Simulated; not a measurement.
# SiGeNH (triplet): correlated methods under varied settings

What do other methods and options give for SiGeNH (triplet) at this geometry, and how long do they take?

Method: the settings change from run to run; program: unnamed code, Gaussian basis.

34 further runs of the same task are left out: 1 for a known fault of the program, 14 that didn't finish, 19 set aside as unsound or not needed. Runs told in other sessions of the task aren't counted.

### Step 1. The system

The geometry is a PBE0/def2-TZVP stationary point (not a proven minimum). No spin-orbit coupling is included. The filled d shell of Ge may be among the frozen orbitals whatever the setting's name suggests.

4 atoms, charge 0, spin multiplicity 3.

Atoms are counted from 1 here; the program's logs count them from 0.

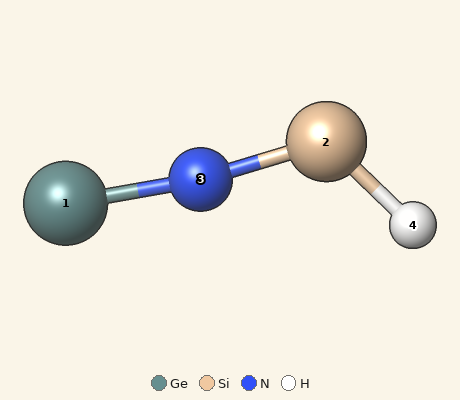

The structure; germanium teal, silicon light orange, nitrogen blue, hydrogen white; atoms are numbered from 1 in the order of the file.

### Step 2. NEVPT2(6,5)/STO-3G

Contents of in.yaml:

```yaml
crystal:
  periodic: [false, false, false]
  atoms:
    - {symbol: Ge, position_ang: [-0.000006, 0.261120, 2.312170]}
    - {symbol: Si, position_ang: [-0.000010, 0.377396, -1.032021]}
    - {symbol: N, position_ang: [0.000040, 0.221404, 0.601446]}
    - {symbol: H, position_ang: [-0.000024, -0.859920, -1.881595]}
basis:
  gaussian: {orbitals: STO-3G}
magnetization: {spin_polarized: false, initial_magnetization: 2}
correlation: {method: sc_nevpt2, electrons: outside_noble_gas, active_space: {window: {electrons: 6, orbitals: 5}, states: [{multiplicity: 3, weights: [0.5, 0.5, 1, 0.5]}], root: 0}}
accuracy: high
```

Launch:

```console
$ dft run in.yaml --threads 1 --pin off --events-out ev --progress --plain --max-ram 2393MiB
```

Log:

```text
Functional definition: HF
  name "HF"
  cite "Fock, Z. Phys. 61, 126 (1930) doi:10.1007/BF01340294"
  parent pbe
  exchange = exact_x
  correlation = 0
501 factors; integrals over basis functions are off by at most 5.3e-9 eV
mean field evaluation 1: about -65074.6423 eV, gradient 2.3e1 eV
mean field evaluation 2: about -65074.6996 eV, gradient 2.3e1 eV
mean field evaluation 4: about -65076.9018 eV, gradient 2.1e0 eV
mean field evaluation 8: about -65077.0965 eV, gradient 5.4e-1 eV
mean field evaluation 16: about -65077.2453 eV, gradient 5.1e-4 eV
mean field evaluation 32: about -65076.6581 eV, gradient 1.4e-1 eV
mean field evaluation 64: about -65077.2486 eV, gradient 1.0e-2 eV
mean field evaluation 96: about -65077.0117 eV, gradient 7.0e-1 eV
mean field -65077.24530025 eV, -2391.5446538430 hartree, gradient 2.1e-8 eV, S^2 2.000000; 7 other end points of the search recorded, 0 dependent functions left out
reference -65077.24530025 eV, -2391.5446538430 hartree; 28, 26 occupied and 5, 7 virtual orbitals, 501 factors
state -65077.94283510 eV, -2391.5702877761 hartree
state -65077.42268751 eV, -2391.5511727045 hartree
state -65075.50070874 eV, -2391.4805412875 hartree
state -65075.21298553 eV, -2391.4699676547 hartree
state -65077.94283510 eV, -2391.5702877761 hartree; corrected -65080.83876316 eV, -2391.6767111692 hartree
state -65077.42268751 eV, -2391.5511727045 hartree; corrected -65079.82819187 eV, -2391.6395733592 hartree
state -65075.50070874 eV, -2391.4805412875 hartree; corrected -65077.62757187 eV, -2391.5587020659 hartree
state -65075.21298553 eV, -2391.4699676547 hartree; corrected -65077.35293736 eV, -2391.5486094339 hartree
Total energy: -65080.83876316 eV, -2391.6767111692 hartree
```

It took 3.5 s on 1 thread of Arm Neoverse V1, shared host.

From the report: 100 determinants; active occupations (of the averaged states) 1.87, 1.49, 1.14, 0.77, 0.72.

### Step 3. MRCISD+Q(4,3)/STO-3G

Contents of in.yaml:

```yaml
crystal:
  periodic: [false, false, false]
  atoms:
    - {symbol: Ge, position_ang: [-0.000006, 0.261120, 2.312170]}
    - {symbol: Si, position_ang: [-0.000010, 0.377396, -1.032021]}
    - {symbol: N, position_ang: [0.000040, 0.221404, 0.601446]}
    - {symbol: H, position_ang: [-0.000024, -0.859920, -1.881595]}
basis:
  gaussian: {orbitals: STO-3G, point_charges: [{charge: 1.00, position_ang: [3.975, 0.675, -0.089]}]}
magnetization: {spin_polarized: false, initial_magnetization: 2}
correlation: {method: fic_mrcisd_q, electrons: outside_noble_gas, active_space: {window: {electrons: 4, orbitals: 3}}}
```

The command is unchanged.

Log, shortened:

```text
Functional definition: HF
  name "HF"
  cite "Fock, Z. Phys. 61, 126 (1930) doi:10.1007/BF01340294"
  parent pbe
[...]
353 factors; integrals over basis functions are off by at most 2.4e-5 eV
[...]
mean field -65077.26405886 eV, -2391.5453432092 hartree, gradient 2.6e-6 eV, S^2 2.000000; 6 other end points of the search recorded, 0 dependent functions left out
reference -65077.26405886 eV, -2391.5453432092 hartree; 28, 26 occupied and 5, 7 virtual orbitals, 353 factors
state -65077.26405886 eV, -2391.5453432092 hartree
contracted CI cycle   1: correlation 0.00000000 eV, 0.0000000000 hartree, residual 1.37e1 eV
contracted CI cycle   2: correlation -3.94916152 eV, -0.1451290089 hartree, residual 3.66e0 eV
contracted CI cycle   3: correlation -4.37989364 eV, -0.1609581223 hartree, residual 1.29e0 eV
contracted CI cycle   4: correlation -4.44473126 eV, -0.1633408611 hartree, residual 4.90e-1 eV
contracted CI cycle   5: correlation -4.45440948 eV, -0.1636965293 hartree, residual 1.85e-1 eV
contracted CI cycle   6: correlation -4.45571776 eV, -0.1637446075 hartree, residual 7.14e-2 eV
contracted CI cycle   7: correlation -4.45592637 eV, -0.1637522736 hartree, residual 3.46e-2 eV
contracted CI cycle   8: correlation -4.45597709 eV, -0.1637541376 hartree, residual 1.45e-2 eV
contracted CI cycle   9: correlation -4.45598459 eV, -0.1637544133 hartree, residual 4.69e-3 eV
contracted CI cycle  10: correlation -4.45598539 eV, -0.1637544428 hartree, residual 1.78e-3 eV
contracted CI cycle  11: correlation -4.45598550 eV, -0.1637544466 hartree, residual 6.16e-4 eV
contracted CI cycle  12: correlation -4.45598551 eV, -0.1637544471 hartree, residual 2.14e-4 eV
state -65077.26405886 eV, -2391.5453432092 hartree; corrected -65082.42640721 eV, -2391.7350560118 hartree
WARN: 1 active orbitals are nearly empty or full. The corrections depend on them more than the energy does, and are more stable in an active space without them
Total energy: -65082.42640721 eV, -2391.7350560118 hartree
```

Wall time 2.1 s (1 thread of Arm Neoverse V1, shared host).

From the report: 9 determinants; active occupations 2.00, 1.00, 1.00. The report marks this result as in doubt.

### Step 4. BCCD(T) on UHF/cc-pVDZ

Contents of in.yaml:

```yaml
crystal:
  periodic: [false, false, false]
  atoms:
    - {symbol: Ge, position_ang: [-0.000006, 0.261120, 2.312170]}
    - {symbol: Si, position_ang: [-0.000010, 0.377396, -1.032021]}
    - {symbol: N, position_ang: [0.000040, 0.221404, 0.601446]}
    - {symbol: H, position_ang: [-0.000024, -0.859920, -1.881595]}
basis:
  gaussian: {orbitals: cc-pVDZ}
magnetization: {spin_polarized: true, initial_magnetization: 2}
correlation: {method: bccd_t, electrons: outside_noble_gas}
```

Launched as before.

Log, shortened:

```text
Functional definition: HF
  name "HF"
  cite "Fock, Z. Phys. 61, 126 (1930) doi:10.1007/BF01340294"
  parent pbe
[...]
692 factors; integrals over basis functions are off by at most 1.3e-3 eV
[...]
mean field -65830.76280745 eV, -2419.2359114799 hartree, gradient 1.8e-6 eV, S^2 2.282221; 11 other end points of the search recorded, 0 dependent functions left out
determinant -65830.76280745 eV, -2419.2359114799 hartree, with singles and doubles -65839.61315293 eV, -2419.5611556775 hartree
determinant -65829.64437464 eV, -2419.1948098323 hartree, with singles and doubles -65838.44693198 eV, -2419.5182978479 hartree
determinant -65828.25602488 eV, -2419.1437889196 hartree, with singles and doubles -65837.45704344 eV, -2419.4819201151 hartree
determinant -65828.18101772 eV, -2419.1410324575 hartree, with singles and doubles -65836.42824348 eV, -2419.4441124139 hartree
determinant -65827.78013216 eV, -2419.1263001850 hartree, with singles and doubles -65835.76105961 eV, -2419.4195938590 hartree
determinant -65827.69768846 eV, -2419.1232704347 hartree, with singles and doubles -65835.49878438 eV, -2419.4099554223 hartree
determinant -65827.60966203 eV, -2419.1200355232 hartree, with singles and doubles -65835.77050186 eV, -2419.4199408555 hartree
20 core orbitals not correlated: weight in the atoms' cores, before any rotation towards them, 0.997 or more for the frozen orbitals, at most 0.004 for the correlated occupied ones
reference -65830.76280745 eV, -2419.2359114799 hartree; 8, 6 occupied and 36, 38 virtual orbitals, 692 factors
second order -7.85366035 eV of doubles, -0.00000000 eV of singles
cycle   1  -8.77375654 eV  change    7.7e-2 eV  update   2.9e-2
[...]
cycle  14  -8.80172133 eV  change    5.3e-6 eV  update   1.0e-5
perturbative correction -0.48783953 eV, -0.0179277721 hartree
Total energy: -65840.05236831 eV, -2419.5772965449 hartree
```

It took 21 s on 1 thread of Arm Neoverse V1, shared host.

From the report: ⟨S²⟩ of the determinant 2.282 (pure triplet: 2.00); correlation -9.2896 eV; largest double amplitude 0.08.

### Step 5. CASSCF(4,4)/STO-3G

Edit in.yaml of step 4 so:

```diff
@@ -8,4 +8,5 @@
 basis:
-  gaussian: {orbitals: cc-pVDZ}
-magnetization: {spin_polarized: true, initial_magnetization: 2}
-correlation: {method: bccd_t, electrons: outside_noble_gas}
+  gaussian: {orbitals: STO-3G}
+magnetization: {spin_polarized: false, initial_magnetization: 2}
+correlation: {active_space: {window: {electrons: 4, orbitals: 4}}}
+output: {forces: true}
```

Launched as before.

Log, shortened:

```text
Functional definition: HF
  name "HF"
  cite "Fock, Z. Phys. 61, 126 (1930) doi:10.1007/BF01340294"
  parent pbe
[...]
353 factors; integrals over basis functions are off by at most 2.4e-5 eV
[...]
mean field -65077.24523879 eV, -2391.5446515845 hartree, gradient 2.8e-6 eV, S^2 2.000000; 7 other end points of the search recorded, 0 dependent functions left out
reference -65077.24523879 eV, -2391.5446515845 hartree; 28, 26 occupied and 5, 7 virtual orbitals, 353 factors
state -65078.65360752 eV, -2391.5964081808 hartree
[...]
Total energy: -65078.65360752 eV, -2391.5964081808 hartree
Atom 0 at    -0.000006     0.261120     2.312170 Å, force     0.000214    -0.137234    -5.889445 eV/Å
Atom 1 at    -0.000010     0.377396    -1.032021 Å, force     0.000010    -0.898885    -1.467356 eV/Å
Atom 2 at     0.000040     0.221404     0.601446 Å, force    -0.000253    -0.115063     6.282089 eV/Å
Atom 3 at    -0.000024    -0.859920    -1.881595 Å, force     0.000030     1.151181     1.074712 eV/Å
Dipole moment:    -0.000009     0.180175    -0.292528 e Å
```

Wall time 2.4 s (1 thread of Arm Neoverse V1, shared host).

From the report: 36 determinants; active occupations 1.83, 1.00, 1.00, 0.17.

### Step 6. CCSD/6-31G

Contents of in.yaml:

```yaml
crystal:
  periodic: [false, false, false]
  atoms:
    - {symbol: Ge, position_ang: [-0.000006, 0.261120, 2.312170]}
    - {symbol: Si, position_ang: [-0.000010, 0.377396, -1.032021]}
    - {symbol: N, position_ang: [0.000040, 0.221404, 0.601446]}
    - {symbol: H, position_ang: [-0.000024, -0.859920, -1.881595]}
basis:
  gaussian: {orbitals: 6-31G}
magnetization: {spin_polarized: true, initial_magnetization: 2}
hamiltonian: {xc: {name: PBE0}}
correlation: {method: ccsd, electrons: valence}
scf: {omitted_lower_state_checks: [cluster_reference]}
```

Launched as before.

Log, shortened:

```text
Functional definition: PBE0
  name "PBE0"
  cite "Adamo & Barone, J. Chem. Phys. 110, 6158 (1999) doi:10.1063/1.478522"
  cite "Perdew, Burke & Ernzerhof, Phys. Rev. Lett. 77, 3865 (1996) doi:10.1103/PhysRevLett.77.3865"
  parent pbe
[...]
559 factors; integrals over basis functions are off by at most 2.0e-4 eV
[...]
mean field -65876.53753227 eV, -2420.9181015901 hartree, gradient 8.3e-6 eV, S^2 2.032484; 2 other end points of the search recorded, 0 dependent functions left out
15 core orbitals not correlated: weight in the atoms' cores, before any rotation towards them, 1.000 or more for the frozen orbitals, at most 0.000 for the correlated occupied ones
reference -65819.99464332 eV, -2418.8401887471 hartree; 13, 11 occupied and 25, 27 virtual orbitals, 559 factors
second order -10.46010024 eV of doubles, -0.35118560 eV of singles
cycle   1  -9.65551496 eV  change     1.1e0 eV  update   1.4e-1
[...]
cycle  13  -10.26062708 eV  change   -2.1e-5 eV  update   1.4e-5
WARN: the results are in doubt because among natural orbitals full CI differs from the method by -0.084 eV
Total energy: -65830.25527040 eV, -2419.2172598375 hartree
In doubt: among natural orbitals full CI differs from the method by -0.084 eV
Checks for a lower state left out: cluster_reference
```

Run time: 6 s. Hardware: 1 thread of Arm Neoverse V1, shared host.

From the report: ⟨S²⟩ of the determinant 2.032 (pure triplet: 2.00); correlation -10.2606 eV; T1 0.015; largest double amplitude 0.09. The orbitals are Kohn-Sham ones, so correlation energy and T1 don't compare with those on Hartree-Fock orbitals. The program marks this result as in doubt; its last lines say why.

(Part 1 of 2 ends here.)
